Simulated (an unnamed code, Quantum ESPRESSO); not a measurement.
# 1T-PbI2, 1 layer: response to a perpendicular field, part 4 of 6

Wanted: polarisability and gap of 1T-PbI2, 1 layer against a perpendicular field.

Quantum ESPRESSO 7.5; plane-wave DFT, vdW-DF-cx, GBRV ultrasoft pseudopotentials made under PBE; geometry and cross-check by the unnamed code with PAW datasets.

So far. Step 6 (SCF with pw.x: field 0.1 V/Å): The dipole goes from -0.0000 to 0.0583 e Å, 0.5836 e Å per V/Å. Step 7 (Electrostatic potential): The slope in the vacuum is 0.100 eV/Å for an applied 0.10 V/Å, as it should be.

## 8. Ground state: field 0.2 V/Å

f2.in reads:

```
&control
  prefix = 'f2'
  outdir = './out'
  pseudo_dir = './pseudo'
  calculation = 'scf'
  tprnfor = .true.
  tefield = .true.
  dipfield = .true.
/
&system
  ibrav = 0
  nat = 3
  ntyp = 2
  ecutwfc = 40
  ecutrho = 200
  input_dft = 'vdw-df-cx'
  occupations = 'smearing'
  smearing = 'fd'
  degauss = 0.004
  edir = 3
  emaxpos = 0.97
  eopreg = 0.04
  eamp = 0.00388938
/
&electrons
  conv_thr = 1e-09
  mixing_beta = 0.4
  electron_maxstep = 120
  mixing_mode = 'plain'
  startingpot = 'file'
/
ATOMIC_SPECIES
  I   126.9045  i_pbe_v1.uspp.F.UPF
  Pb  207.2000  pb_pbe_v1.uspp.F.UPF
CELL_PARAMETERS angstrom
  4.67125148790437 0.00000000000000 -0.00000000000000
  -2.33562574395218 4.04542245599104 -0.00000000000000
  -0.00000000000000 -0.00000000000000 18.78885438200000
ATOMIC_POSITIONS crystal
  I   0.666666666667 0.333333333333 0.400933274493
  Pb  -0.000000000000 -0.000000000000 0.499999915639
  I   0.333333333333 0.666666666667 0.599066809869
K_POINTS automatic
  6 6 1 0 0 0
```

Run with:

```sh
$ cp -r out/f0.save out/f2.save
$ OMP_NUM_THREADS=1 mpirun -n 4 pw.x -nk 2 -in f2.in > f2.out
```

Log:

```text
[banner, memory and clock lines left out]
Program PWSCF v.7.5 starts
[...]
number of electrons       =        28.00
     number of Kohn-Sham states=           18
     kinetic-energy cutoff     =      40.0000  Ry
     charge density cutoff     =     200.0000  Ry
[...]
number of k points=    20  Fermi-Dirac smearing, width (Ry)=  0.0040
[...]
Dense  grid:   114519 G-vectors     FFT dimensions: (  40,  40, 160)
[...]
The initial density is read from file :
[...]
negative rho (up, down):  1.818E-02 0.000E+00
[...]
Starting wfcs are   17 randomized atomic wfcs +    1 random wfcs
[...]
negative rho (up, down):  1.811E-02 0.000E+00
[...]
estimated scf accuracy    <       0.03444350 Ry
[...]
negative rho (up, down):  1.811E-02 0.000E+00
[...]
estimated scf accuracy    <       0.13167246 Ry
[...]
negative rho (up, down):  1.808E-02 0.000E+00
[...]
estimated scf accuracy    <       0.00015497 Ry
[...]
negative rho (up, down):  1.808E-02 0.000E+00
[...]
estimated scf accuracy    <       0.00001464 Ry
[...]
negative rho (up, down):  1.812E-02 0.000E+00
[...]
estimated scf accuracy    <       0.00000136 Ry
[...]
negative rho (up, down):  1.816E-02 0.000E+00
[...]
estimated scf accuracy    <       0.00000037 Ry
[...]
negative rho (up, down):  1.817E-02 0.000E+00
[...]
estimated scf accuracy    <       0.00000001 Ry
[...]
negative rho (up, down):  1.817E-02 0.000E+00
[...]
estimated scf accuracy    <          1.3E-09 Ry
[...]
negative rho (up, down):  1.817E-02 0.000E+00
[...]
Computed dipole along edir(3) :
        Dipole                0.2205 Ry au,          0.5606 Debye
        Dipole field          0.0012 Ry au,
        E field amplitude [Ha a.u.]:  3.8894E-03
        Potential amp.        0.1863 Ry
        Total length         34.0856 bohr
[...]
the Fermi energy is    -1.6294 ev
!    total energy              =    -294.54588747 Ry
     estimated scf accuracy    <          3.4E-10 Ry
     smearing contrib. (-TS)   =      -0.00000000 Ry
     internal energy E=F+TS    =    -294.54588747 Ry
[...]
one-electron contribution =    -521.63126797 Ry
     hartree contribution      =     268.31252876 Ry
     xc contribution           =    -159.02112049 Ry
     ewald contribution        =     117.79543270 Ry
     electric field correction =      -0.00146047 Ry
     convergence has been achieved in   9 iterations
     negative rho (up, down):  1.817E-02 0.000E+00
[...]
Total force =     0.009373     Total SCF correction =     0.000024
[...]
```

Read from the output:

* free energy: -4007.5010 eV
* Fermi energy: -1.629 eV
* dipole along the normal: 0.1167 e·Å
* valence top, on the run's zero: -3.021 eV
* conduction bottom, on the run's zero: -0.4844 eV
* gap by band count: 2.536 eV

The dipole goes from -0.0000 to 0.1167 e Å, 0.5837 e Å per V/Å.

## 9. Electrostatic potential

f2.pot.in reads:

```
&inputpp
  prefix = 'f2'
  outdir = './out'
  filplot = 'f2.pot.dat'
  plot_num = 11
/
```

Run with:

```sh
$ OMP_NUM_THREADS=1 mpirun -n 4 pp.x -in f2.pot.in > f2.pot.out
```

This step gave:

- slope of the potential above: 0.2001 eV/Å
- upper vacuum line continued to the top atoms, over the valence top: 6.416 eV
- slope of the potential below: 0.1999 eV/Å
- lower vacuum line continued to the bottom atoms, over the valence top: 6.788 eV

The slope in the vacuum is 0.200 eV/Å for an applied 0.20 V/Å, as it should be.

## 10. Bands along a path: field 0.2 V/Å

f2.bands.in reads:

```
&control
  prefix = 'f2.bands'
  outdir = './out'
  pseudo_dir = './pseudo'
  calculation = 'bands'
  tefield = .true.
  dipfield = .true.
/
&system
  ibrav = 0
  nat = 3
  ntyp = 2
  ecutwfc = 40
  ecutrho = 200
  input_dft = 'vdw-df-cx'
  occupations = 'smearing'
  smearing = 'fd'
  degauss = 0.004
  edir = 3
  emaxpos = 0.97
  eopreg = 0.04
  eamp = 0.00388938
  nbnd = 20
/
&electrons
  conv_thr = 1e-07
  mixing_beta = 0.4
  electron_maxstep = 120
  mixing_mode = 'local-TF'
/
ATOMIC_SPECIES
  I   126.9045  i_pbe_v1.uspp.F.UPF
  Pb  207.2000  pb_pbe_v1.uspp.F.UPF
CELL_PARAMETERS angstrom
  4.67125148790437 0.00000000000000 -0.00000000000000
  -2.33562574395218 4.04542245599104 -0.00000000000000
  -0.00000000000000 -0.00000000000000 18.78885438200000
ATOMIC_POSITIONS crystal
  I   0.666666666667 0.333333333333 0.400933274493
  Pb  -0.000000000000 -0.000000000000 0.499999915639
  I   0.333333333333 0.666666666667 0.599066809869
K_POINTS crystal_b
4
  0.0000000000 0.0000000000 0.0000000000 14
  0.5000000000 0.0000000000 0.0000000000 14
  0.3333333333 0.3333333333 0.0000000000 14
  0.0000000000 0.0000000000 0.0000000000 1
```

Run with:

```sh
$ cp -r out/f2.save out/f2.bands.save
$ cp out/f2.xml out/f2.bands.xml
$ OMP_NUM_THREADS=1 mpirun -n 4 pw.x -nk 4 -in f2.bands.in > f2.bands.out
```

Log:

```text
[banner, memory and clock lines left out]
Program PWSCF v.7.5 starts
[citation notice left out]

[...]
bravais-lattice index     =            0
     lattice parameter (alat)  =       8.8274  a.u.
     unit-cell volume          =    2396.0398 (a.u.)^3
     number of atoms/cell      =            3
     number of atomic types    =            2
     number of electrons       =        28.00
     number of Kohn-Sham states=           20
     kinetic-energy cutoff     =      40.0000  Ry
     charge density cutoff     =     200.0000  Ry
     Exchange-correlation= VDW-DF-CX
                           (   1   4  27   0   1   0   0)

[...]
PseudoPot. # 1 for I  read from file:
     ./pseudo/i_pbe_v1.uspp.F.UPF
     Pseudo is Ultrasoft + core correction, Zval =  7.0
     Generated by new atomic code, or converted to UPF format
     Using radial grid of  893 points,  6 beta functions with:
                l(1) =   0
                l(2) =   0
                l(3) =   1
                l(4) =   1
                l(5) =   2
                l(6) =   2
     Q(r) pseudized with  8 coefficients,  rinner =    1.500   1.500   1.500
                                                       1.500   1.500

     PseudoPot. # 2 for Pb read from file:
     ./pseudo/pb_pbe_v1.uspp.F.UPF
     Pseudo is Ultrasoft + core correction, Zval = 14.0
     Generated by new atomic code, or converted to UPF format
     Using radial grid of  899 points,  6 beta functions with:
                l(1) =   0
                l(2) =   0
                l(3) =   1
                l(4) =   1
                l(5) =   2
                l(6) =   2
     Q(r) pseudized with  6 coefficients,  rinner =    1.000   1.000   1.000
                                                       1.000   1.000

     atomic species   valence    mass     pseudopotential
     I                 7.00   126.90450     I ( 1.00)
     Pb               14.00   207.20000     Pb( 1.00)

     No symmetry found

[...]
number of k points=    43  Fermi-Dirac smearing, width (Ry)=  0.0040
[...]
Dense  grid:   114519 G-vectors     FFT dimensions: (  40,  40, 160)

     Smooth grid:    81821 G-vectors     FFT dimensions: (  36,  36, 144)

     Check: negative core charge=   -0.000004

     The potential is recalculated from file :
     ./out/f2.bands.save/charge-density

     negative rho (up, down):  1.817E-02 0.000E+00

     %%%%%%%%%%%%%%%%%%%%%%%%%%%%%%%%%%%%%%%%%%%%%%%%%%%%%%%%%%%%%%%%%%%%%%%%
     %                                                                      %
     % You are using vdW-DF, which was implemented by the Thonhauser group. %
     % possible and the two reviews that describe the various versions:     %
     %                                                                      %
     %                                                                      %
     % If you are calculating stress with vdW-DF, please also cite:         %
     %                                                                      %
     %                                                                      %
     %%%%%%%%%%%%%%%%%%%%%%%%%%%%%%%%%%%%%%%%%%%%%%%%%%%%%%%%%%%%%%%%%%%%%%%%

     %%%%%%%%%%%%%%%%%%%%%%%%%%%%%%%%%%%%%%%%%%%%%%%%%%%%%%%%%%%%%%%%%%%%%%%%
     %                                                                      %
     %  vdW-DF NEWS:                                                        %
     %                                                                      %
     %  * vdW-DF3 is now available. DOI: 10.1021/acs.jctc.0c00471           %
     %    use with input_dft = 'vdW-DF3-opt1' or 'vdW-DF3-opt2'             %
     %                                                                      %
     %  * Unscreened and range-separated hybrid vdW-DF-cx functionals       %
     %    DOI: 10.1063/1.4986522 and 10.1088/1361-648X/ac2ad2               %
     %    use with input_dft = 'vdW-DF-cx0'    and 'vdW-DF-ahcx'            %
     %  * Unscreened and range-separated hybrid vdW-DF2-b86r functionals    %
     %    DOI: 10.1063/1.4986522 and DOI: 10.1103/PhysRevX.12.041003        %
     %    use with input_dft = 'vdW-DF2-br0' and 'vdW-DF2-ahbr'             %
     %                                                                      %
     %%%%%%%%%%%%%%%%%%%%%%%%%%%%%%%%%%%%%%%%%%%%%%%%%%%%%%%%%%%%%%%%%%%%%%%%

     Adding external electric field

     Computed dipole along edir(3) :
        Dipole                0.2205 Ry au,          0.5606 Debye
        Dipole field          0.0012 Ry au,

        E field amplitude [Ha a.u.]:  3.8894E-03
        Potential amp.        0.1863 Ry
        Total length         34.0856 bohr

     Starting wfcs are   17 randomized atomic wfcs +    3 random wfcs

     Band Structure Calculation
     Davidson diagonalization with overlap

     ethr =  3.57E-10,  avg # of iterations = 63.3

     End of band structure calculation

          k = 0.0000 0.0000 0.0000 ( 10145 PWs)   bands (ev):

   -18.9008 -18.9008 -18.8981 -18.8909 -18.8909 -14.6089 -14.1281  -9.5674
    -3.8498  -3.7172  -3.7172  -3.4765  -3.4765  -3.3589  -0.4845   0.4305
     0.4305   1.4722   2.6084   2.7859

          k = 0.0357 0.0206 0.0000 ( 10195 PWs)   bands (ev):

   -18.9011 -18.9006 -18.8980 -18.8910 -18.8908 -14.6041 -14.1255  -9.5727
    -3.8532  -3.7915  -3.7368  -3.5058  -3.4701  -3.2992  -0.4441   0.4191
     0.4431   1.4866   2.6168   2.8130

[...]
```

Read from the output:

| Quantity | Value |
| --- | --- |
| valence top, on the run's zero | -3.000 eV |
| conduction bottom, on the run's zero | -0.4845 eV |
| gap by band count | 2.515 eV |

Band numbers count within the set of bands kept for display. The electronic bands at the labelled points (eV, zero at the highest filled level of the SCF mesh; v1 is the highest filled band, c1 the lowest empty one):

```tsv
point	v4	v3	v2	v1	c1	c2	c3	c4
Γ	-0.70	-0.46	-0.46	-0.34	2.54	3.45	3.45	4.49
M	-1.51	-0.66	-0.54	-0.47	3.32	4.11	4.35	5.94
K	-1.91	-0.72	-0.69	-0.06	4.00	4.00	4.48	7.05
Γ	-0.70	-0.46	-0.46	-0.34	2.54	3.45	3.45	4.49
```

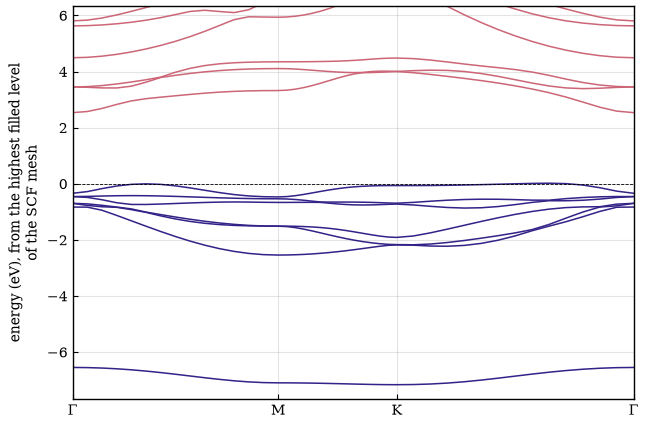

Electronic bands along the path; lines of filled and empty bands in two colours.

Upper empty bands that drop with the field can be states of the vacuum, held by the sawtooth; they depend on the cell's width.

Along this path the valence top lies between K and Γ and the conduction bottom at Γ.

## 11. SCF with pw.x: field -0.2 V/Å

f3.in, as its differences from the input of step 8:

```diff
@@ -1,3 +1,3 @@
 &control
-  prefix = 'f2'
+  prefix = 'f3'
   outdir = './out'
@@ -22,3 +22,3 @@
   eopreg = 0.04
-  eamp = 0.00388938
+  eamp = -0.00388938
 /
```

Run with:

```sh
$ cp -r out/f0.save out/f3.save
$ OMP_NUM_THREADS=1 mpirun -n 4 pw.x -nk 2 -in f3.in > f3.out
```

Log:

```text
[banner, memory and clock lines left out]
Program PWSCF v.7.5 starts
[...]
number of electrons       =        28.00
     number of Kohn-Sham states=           18
     kinetic-energy cutoff     =      40.0000  Ry
     charge density cutoff     =     200.0000  Ry
[...]
number of k points=    20  Fermi-Dirac smearing, width (Ry)=  0.0040
[...]
Dense  grid:   114519 G-vectors     FFT dimensions: (  40,  40, 160)
[...]
The initial density is read from file :
[...]
negative rho (up, down):  1.818E-02 0.000E+00
[...]
Starting wfcs are   17 randomized atomic wfcs +    1 random wfcs
[...]
negative rho (up, down):  1.811E-02 0.000E+00
[...]
estimated scf accuracy    <       0.03440736 Ry
[...]
negative rho (up, down):  1.811E-02 0.000E+00
[...]
estimated scf accuracy    <       0.13152540 Ry
[...]
negative rho (up, down):  1.808E-02 0.000E+00
[...]
estimated scf accuracy    <       0.00015476 Ry
[...]
negative rho (up, down):  1.808E-02 0.000E+00
[...]
estimated scf accuracy    <       0.00001455 Ry
[...]
negative rho (up, down):  1.812E-02 0.000E+00
[...]
estimated scf accuracy    <       0.00000136 Ry
[...]
negative rho (up, down):  1.816E-02 0.000E+00
[...]
estimated scf accuracy    <       0.00000037 Ry
[...]
negative rho (up, down):  1.817E-02 0.000E+00
[...]
estimated scf accuracy    <       0.00000001 Ry
[...]
negative rho (up, down):  1.817E-02 0.000E+00
[...]
estimated scf accuracy    <          1.2E-09 Ry
[...]
negative rho (up, down):  1.817E-02 0.000E+00
[...]
Computed dipole along edir(3) :
        Dipole               -0.2206 Ry au,         -0.5606 Debye
        Dipole field         -0.0012 Ry au,
        E field amplitude [Ha a.u.]: -3.8894E-03
        Potential amp.       -0.1863 Ry
        Total length         34.0856 bohr
[...]
the Fermi energy is    -1.6769 ev
!    total energy              =    -294.54588753 Ry
     estimated scf accuracy    <          2.7E-10 Ry
     smearing contrib. (-TS)   =      -0.00000000 Ry
     internal energy E=F+TS    =    -294.54588753 Ry
[...]
one-electron contribution =    -521.63129350 Ry
     hartree contribution      =     268.31255375 Ry
     xc contribution           =    -159.02111999 Ry
     ewald contribution        =     117.79543270 Ry
     electric field correction =      -0.00146050 Ry
     convergence has been achieved in   9 iterations
     negative rho (up, down):  1.817E-02 0.000E+00
[...]
Total force =     0.009372     Total SCF correction =     0.000020
[...]
```

This step gave:

- Fermi energy: -1.677 eV
- dipole along the normal: -0.1167 e·Å
- valence top, on the run's zero: -3.073 eV
- conduction bottom, on the run's zero: -0.5372 eV
- gap by band count: 2.536 eV

The dipole goes from -0.0000 to -0.1167 e Å, 0.5835 e Å per V/Å.

## 12. Electrostatic potential

f3.pot.in reads:

```
&inputpp
  prefix = 'f3'
  outdir = './out'
  filplot = 'f3.pot.dat'
  plot_num = 11
/
```

Run with:

```sh
$ OMP_NUM_THREADS=1 mpirun -n 4 pp.x -in f3.pot.in > f3.pot.out
```

Read from the output:

* slope of the potential above: -0.1999 eV/Å
* upper vacuum line continued to the top atoms, over the valence top: 6.788 eV
* slope of the potential below: -0.2000 eV/Å
* lower vacuum line continued to the bottom atoms, over the valence top: 6.416 eV

The slope in the vacuum is -0.200 eV/Å for an applied -0.20 V/Å, as it should be.

Each curve counts from the valence top of its own run.

The potential energy (potential at 0 V/Å) oscillates, so the rows of the table below give means over windows of 2 Å about each position, cut where the curve ends. Its maxima inside the range that stand out by 2 % of the span (Å: eV): 8.5: -0.00814, 10.3: -0.00800. Its minima: 7.5: -7.03, 9.4: -6.23, 11.3: -7.03.

The runs together. Potential energy against z; means over each step:

```tsv
z (Å)	potential at 0 V/Å (eV)	potential at 0.1 V/Å (eV)	potential at 0.2 V/Å (eV)	potential at -0.2 V/Å (eV)
0	6.60	6.02	5.45	7.75
2	6.60	6.14	5.68	7.52
4	6.60	6.34	6.08	7.12
6	5.05	4.97	4.88	5.21
8	-3.53	-3.55	-3.56	-3.51
10	-3.51	-3.51	-3.50	-3.53
12	0.312	0.352	0.391	0.233
14	6.55	6.74	6.92	6.19
16	6.60	6.98	7.36	5.84
18	6.60	7.06	7.52	5.68
```

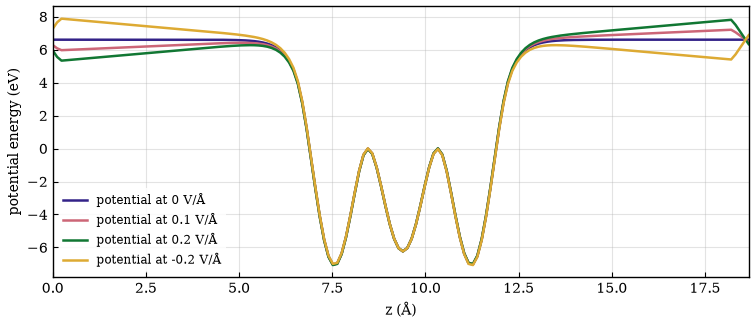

Potential energy, plotted against z.

[end of part 4 of 6]

[Logs are printed without paths, hosts, clocks, repeated set-up lines and the standing remarks that a program may print on its own settings, such as how far it seeks lower states.]

[Hosts, paths, dates, database ids (printed as entryN), source tags and the programs' standing remarks are cut or masked in the printed files.]

[Maps of the electrostatic potential energy from the unnamed code leave out the sawtooth potential of an applied field or a dipole correction, so their vacuum need not be flat; planar profiles and work functions include it.]
